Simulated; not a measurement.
# How λ of LuH₂ changes with the meshes

LuH₂, cubic, space group Fm3̄m (No. 225), with a = 4.958 Å. Computed with PBEsol. λ is the coupling constant of electrons and phonons, and the mesh of the coupling is the one on which the scattering of electrons was summed.

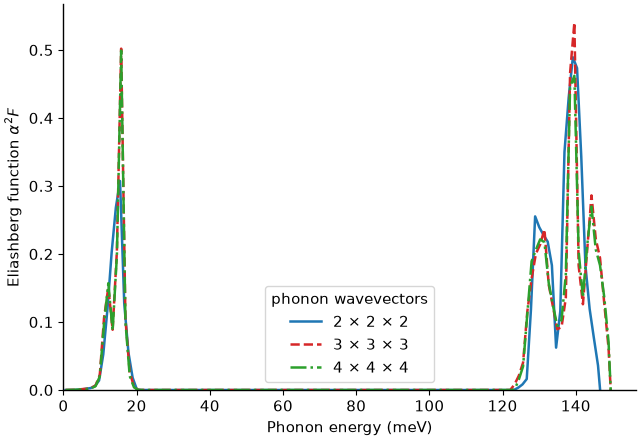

| phonon wavevectors | k-points | mesh of the coupling | λ | resistivity at 300 K (μΩ cm) |
| --- | --- | --- | --- | --- |
| 2 × 2 × 2 | 8 × 8 × 8 | 12 × 12 × 12 | 0.258 | 11.3 |
| 3 × 3 × 3 | 9 × 9 × 9 | 16 × 16 × 16 | 0.270 | 11.8 |
| 4 × 4 × 4 | 20 × 20 × 20 | 24 × 24 × 24 | 0.264 | 11.6 |

From the coarsest to the finest set of meshes λ goes from 0.258 to 0.264; the last step changes it by 2.2 %. The meshes of electrons and phonons grow together, so the change belongs to both. How far the last value still is from that of endlessly fine meshes can't be read off these runs.

Run times and hardware (DFPT phonons and electron-phonon coupling, PBEsol, LuH2, 3 atoms, cutoff 420 eV), all on 1 × NVIDIA GB200 (shared by up to 2 runs) with 16 threads of Arm Neoverse V2, shared host:

| k-mesh | q-mesh | dense mesh | wall time |
| --- | --- | --- | --- |
| 8×8×8 | 2×2×2 | 12×12×12 | 7.1 s |
| 9×9×9 | 3×3×3 | 16×16×16 | 14 s |
| 20×20×20 | 4×4×4 | 24×24×24 | 45 s |
